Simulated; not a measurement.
**C₃H₇FO: single points with varied inputs**

Aim: run C₃H₇FO under a spread of inputs, and see what each costs and gives.

Method: the settings change from run to run; program: unnamed code, Gaussian basis.

## 1. The geometry

The structure was relaxed beforehand with PBE0-D4 in a triple-zeta def2 set.

SMILES `CCC(O)F`, 12 atoms, charge 0, spin multiplicity 1.

Atoms are counted from 1 here; the program's logs count them from 0.

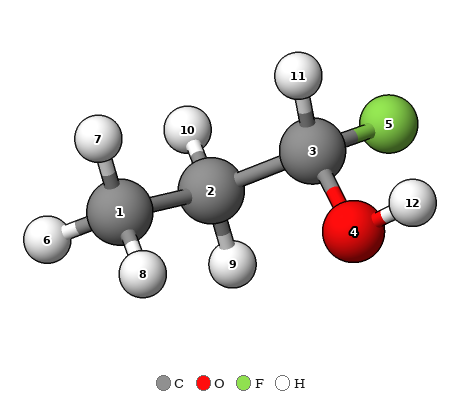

The structure; carbon grey, oxygen red, fluorine green, hydrogen white; atoms are numbered from 1 in the order of the file.

As a file:

```
C    -0.92720    1.00331    0.52068
C     0.30741    0.63598   -0.28275
C     0.69699   -0.80798   -0.11597
O    -0.28177   -1.61223   -0.65413
F     1.89639   -1.03525   -0.77987
H    -1.17430    2.05824    0.38986
H    -0.77165    0.83080    1.58951
H    -1.78768    0.41076    0.20656
H     0.14550    0.80828   -1.35077
H     1.16388    1.24369    0.01989
H     0.89557   -1.06104    0.93534
H    -0.08613   -2.52976   -0.44435
```

## 2. r2SCAN50/6-31G*

The input, in.yaml:

```yaml
crystal:
  periodic: [false, false, false]
  atoms:
    - {symbol: C, position_ang: [-0.927204, 1.003310, 0.520684]}
    - {symbol: C, position_ang: [0.307406, 0.635984, -0.282747]}
    - {symbol: C, position_ang: [0.696993, -0.807981, -0.115969]}
    - {symbol: O, position_ang: [-0.281773, -1.612231, -0.654134]}
    - {symbol: F, position_ang: [1.896394, -1.035249, -0.779870]}
    - {symbol: H, position_ang: [-1.174299, 2.058245, 0.389859]}
    - {symbol: H, position_ang: [-0.771645, 0.830797, 1.589511]}
    - {symbol: H, position_ang: [-1.787685, 0.410760, 0.206559]}
    - {symbol: H, position_ang: [0.145499, 0.808280, -1.350767]}
    - {symbol: H, position_ang: [1.163877, 1.243686, 0.019886]}
    - {symbol: H, position_ang: [0.895568, -1.061043, 0.935336]}
    - {symbol: H, position_ang: [-0.086131, -2.529758, -0.444348]}
basis:
  gaussian: {orbitals: "6-31G*"}
hamiltonian: {xc: {name: r2SCAN50}}
```

The run is started by

```sh
> dft run in.yaml --threads 4 --pin off --events-out ev --progress --plain --max-ram 10444MiB
```

What it wrote:

```text
Functional definition: r2SCAN50
  name "r2SCAN50"
  cite "Bursch, Neugebauer, Ehlert & Grimme, J. Chem. Phys. 156, 134105 (2022) doi:10.1063/5.0086040"
  cite "Furness, Kaplan, Ning, Perdew & Sun, J. Phys. Chem. Lett. 11, 8208 (2020) doi:10.1021/acs.jpclett.0c02405"
  cite "Furness, Kaplan, Ning, Perdew & Sun, J. Phys. Chem. Lett. 11, 9248 (2020) doi:10.1021/acs.jpclett.0c03077"
  parent r2scan
  parameter a = 0.5
  parameter k0 = 0.174
  parameter k1 = 0.065
  parameter a1 = 4.9479
  exchange = (1 - a)*r2scan_x(k0 = k0, k1 = k1, a1 = a1) + a*exact_x
  correlation = r2scan_c
1140 factors; their error is unknown
mean field evaluation 1: about -7979.6321 eV, gradient 4.4e1 eV
mean field evaluation 2: about -7980.8148 eV, gradient 3.7e1 eV
mean field evaluation 4: about -7983.2645 eV, gradient 1.5e0 eV
mean field evaluation 8: about -7983.2735 eV, gradient 7.3e-2 eV
mean field evaluation 16: about -7983.2815 eV, gradient 2.5e-5 eV
mean field -7983.28149885 eV, -293.3801838201 hartree, gradient 2.5e-5 eV, S^2 0.000000; 0 other end points of the search recorded, 0 dependent functions left out
reference -7983.28150240 eV, -293.3801839507 hartree; 21, 21 occupied and 68, 68 virtual orbitals, 1140 factors
Total energy: -7983.28150240 eV, -293.3801839507 hartree
```

It took 0.7 s on 4 threads of Intel Xeon 6975P-C, shared host.

## 3. PBE/def2-TZVPD

Set apart from the defaults: atoms shaken by 0.03 Å, D3(BJ) with three-body dispersion.

The input, in.yaml:

```yaml
crystal:
  periodic: [false, false, false]
  atoms:
    - {symbol: C, position_ang: [-0.913434, 1.017515, 0.516500]}
    - {symbol: C, position_ang: [0.215286, 0.653696, -0.288132]}
    - {symbol: C, position_ang: [0.725499, -0.822801, -0.090844]}
    - {symbol: O, position_ang: [-0.259740, -1.599058, -0.653974]}
    - {symbol: F, position_ang: [1.871600, -1.058546, -0.758660]}
    - {symbol: H, position_ang: [-1.208194, 2.017096, 0.406228]}
    - {symbol: H, position_ang: [-0.746057, 0.820047, 1.541821]}
    - {symbol: H, position_ang: [-1.814689, 0.450931, 0.206653]}
    - {symbol: H, position_ang: [0.098178, 0.791010, -1.321067]}
    - {symbol: H, position_ang: [1.163096, 1.242769, 0.022578]}
    - {symbol: H, position_ang: [0.849202, -1.028384, 0.908700]}
    - {symbol: H, position_ang: [-0.029088, -2.514791, -0.487511]}
basis:
  gaussian: {orbitals: def2-TZVPD}
hamiltonian: {xc: {name: PBE}, dispersion: d3bjatm}
output: {forces: true}
```

Launched as before.

What it wrote, cut to the lines that bear on the results:

```text
Functional definition: PBE
  name "PBE"
  cite "Perdew, Burke & Ernzerhof, Phys. Rev. Lett. 77, 3865 (1996) doi:10.1103/PhysRevLett.77.3865"
  parent pbe
[...]
1260 factors; their error is unknown
[...]
mean field -7982.96753905 eV, -293.3686460105 hartree, gradient 2.6e-5 eV, S^2 0.000000; 0 other end points of the search recorded, 0 dependent functions left out
[...]
reference -7982.96759488 eV, -293.3686480622 hartree; 21, 21 occupied and 233, 233 virtual orbitals, 1260 factors
Total energy: -7983.16952582 eV, -293.3760688871 hartree
Atom 0 at    -0.913434     1.017515     0.516500 Å, force    -2.376564    -1.154730    -0.014838 eV/Å
Atom 1 at     0.215286     0.653696    -0.288132 Å, force     4.914179    -0.840245     0.961827 eV/Å
Atom 2 at     0.725499    -0.822801    -0.090844 Å, force    -2.671661     2.376645    -2.284423 eV/Å
Atom 3 at    -0.259740    -1.599058    -0.653974 Å, force    -0.921214    -0.402045    -0.282472 eV/Å
Atom 4 at     1.871600    -1.058546    -0.758660 Å, force     1.849548     0.029666    -0.599447 eV/Å
Atom 5 at    -1.208194     2.017096     0.406228 Å, force    -0.248230     1.922811    -0.124823 eV/Å
Atom 6 at    -0.746057     0.820047     1.541821 Å, force     0.135905    -0.205760     1.535917 eV/Å
Atom 7 at    -1.814689     0.450931     0.206653 Å, force     0.151983    -0.108407     0.174379 eV/Å
Atom 8 at     0.098178     0.791010    -1.321067 Å, force    -0.295238     0.261088    -1.822134 eV/Å
Atom 9 at     1.163096     1.242769     0.022578 Å, force    -1.180992    -0.336716    -0.473448 eV/Å
Atom 10 at     0.849202    -1.028384     0.908700 Å, force     0.669411    -0.681457     2.886416 eV/Å
Atom 11 at    -0.029088    -2.514791    -0.487511 Å, force    -0.027128    -0.860849     0.043046 eV/Å
Dipole moment:    -0.095686    -0.044862     0.293633 e Å
```

Wall time 1.4 s (4 threads of Intel Xeon 6975P-C, shared host); peak memory 0.33 GiB.

Largest force 5.077 eV/Å, dipole 1.50 D.

## 4. revPBE0/STO-3G

Options: atoms shaken by 0.15 Å, density fitting with cc-pVTZ-jkfit, relativity set to none.

The input, in.yaml:

```yaml
crystal:
  periodic: [false, false, false]
  atoms:
    - {symbol: C, position_ang: [-0.905610, 0.968881, 0.625132]}
    - {symbol: C, position_ang: [0.501938, 0.609368, -0.002558]}
    - {symbol: C, position_ang: [0.787452, -0.660463, 0.067103]}
    - {symbol: O, position_ang: [-0.256238, -1.741340, -0.566542]}
    - {symbol: F, position_ang: [1.813812, -1.060605, -0.801301]}
    - {symbol: H, position_ang: [-1.422784, 2.206235, 0.127829]}
    - {symbol: H, position_ang: [-0.894163, 0.808786, 1.706702]}
    - {symbol: H, position_ang: [-1.574554, 0.366800, 0.185303]}
    - {symbol: H, position_ang: [-0.029250, 0.813603, -1.586975]}
    - {symbol: H, position_ang: [1.222034, 1.079030, 0.227586]}
    - {symbol: H, position_ang: [0.917473, -1.052982, 0.953410]}
    - {symbol: H, position_ang: [-0.094032, -2.619900, -0.672352]}
basis:
  gaussian: {orbitals: STO-3G, fitting: {mean_field: cc-pVTZ-jkfit}}
hamiltonian: {xc: {name: revPBE0}, pseudopotentials: {relativity: none}}
```

The command is unchanged.

What it wrote:

```text
Functional definition: revPBE0
  name "revPBE0"
  cite "Zhang & Yang, Phys. Rev. Lett. 80, 890 (1998) doi:10.1103/PhysRevLett.80.890"
  cite "Adamo & Barone, J. Chem. Phys. 110, 6158 (1999) doi:10.1063/1.478522"
  cite "Perdew, Burke & Ernzerhof, Phys. Rev. Lett. 77, 3865 (1996) doi:10.1103/PhysRevLett.77.3865"
  parameter a = 0.25
  parameter kappa = 1.245
  parameter beta = 0.06672455060314922
  exchange = (1 - a)*pbe_x(kappa = kappa, mu = beta*pi^2/3) + a*exact_x
  correlation = pbe_c(beta = beta)
605 factors; integrals over basis functions are off by at most 8.8e-4 eV
mean field evaluation 1: about -7867.3695 eV, gradient 2.8e1 eV
mean field evaluation 2: about -7864.7555 eV, gradient 4.1e1 eV
mean field evaluation 4: about -7869.9942 eV, gradient 1.7e0 eV
mean field evaluation 8: about -7870.0070 eV, gradient 9.4e-2 eV
mean field -7870.00703036 eV, -289.2174238835 hartree, gradient 2.0e-5 eV, S^2 0.000000; 0 other end points of the search recorded, 0 dependent functions left out
reference -7870.00705206 eV, -289.2174246807 hartree; 21, 21 occupied and 11, 11 virtual orbitals, 605 factors
Total energy: -7870.00705206 eV, -289.2174246807 hartree
```

It took 0.2 s on 4 threads of Intel Xeon 6975P-C, shared host.

## 5. HSE06/aug-cc-pVTZ

Options: atoms shaken by 0.15 Å, density fitting with cc-pVTZ-jkfit.

The input, in.yaml:

```yaml
crystal:
  periodic: [false, false, false]
  atoms:
    - {symbol: C, position_ang: [-0.953629, 1.134380, 0.601314]}
    - {symbol: C, position_ang: [0.118143, 0.427740, 0.007147]}
    - {symbol: C, position_ang: [0.516277, -1.037541, -0.069174]}
    - {symbol: O, position_ang: [-0.312543, -1.528362, -0.711281]}
    - {symbol: F, position_ang: [1.990216, -0.843551, -1.075949]}
    - {symbol: H, position_ang: [-1.157636, 1.940047, 0.375002]}
    - {symbol: H, position_ang: [-0.640621, 0.618685, 1.635604]}
    - {symbol: H, position_ang: [-1.544839, 0.330117, 0.199548]}
    - {symbol: H, position_ang: [-0.048943, 0.628254, -1.336260]}
    - {symbol: H, position_ang: [1.178825, 1.504078, 0.073926]}
    - {symbol: H, position_ang: [0.640788, -1.029443, 0.927868]}
    - {symbol: H, position_ang: [0.006745, -2.085555, -0.500398]}
basis:
  gaussian: {orbitals: aug-cc-pVTZ, fitting: {mean_field: cc-pVTZ-jkfit}}
hamiltonian: {xc: {name: HSE06}}
```

The command is unchanged.

What it wrote, cut to the lines that bear on the results:

```text
Functional definition: HSE06
  name "HSE06"
  cite "Heyd, Scuseria & Ernzerhof, J. Chem. Phys. 118, 8207 (2003) doi:10.1063/1.1564060"
  cite "Krukau, Vydrov, Izmaylov & Scuseria, J. Chem. Phys. 125, 224106 (2006) doi:10.1063/1.2404663"
  cite "Heyd & Scuseria, J. Chem. Phys. 120, 7274 (2004) doi:10.1063/1.1668634"
  cite "Ernzerhof & Perdew, J. Chem. Phys. 109, 3313 (1998) doi:10.1063/1.476928"
  cite "Perdew, Burke & Ernzerhof, Phys. Rev. Lett. 77, 3865 (1996) doi:10.1103/PhysRevLett.77.3865"
  parent pbe
[...]
  # The whole range is PBE's own exchange, as in plane waves. The composition of these papers is wPBEh.
[...]
605 factors; integrals over basis functions are off by at most 8.4e-1 eV
605 factors; integrals over basis functions are off by at most 1.7e-6 eV
[...]
mean field -7967.71187257 eV, -292.8080106078 hartree, gradient 7.5e-5 eV, S^2 0.000000; 0 other end points of the search recorded, 0 dependent functions left out
reference -7967.71193862 eV, -292.8080130351 hartree; 21, 21 occupied and 370, 370 virtual orbitals, 605 factors
Total energy: -7967.71193862 eV, -292.8080130351 hartree
```

Run time: 3.5 s. Hardware: 4 threads of Intel Xeon 6975P-C, shared host; peak memory 1.4 GiB.

(Part 1 of 2 ends here.)
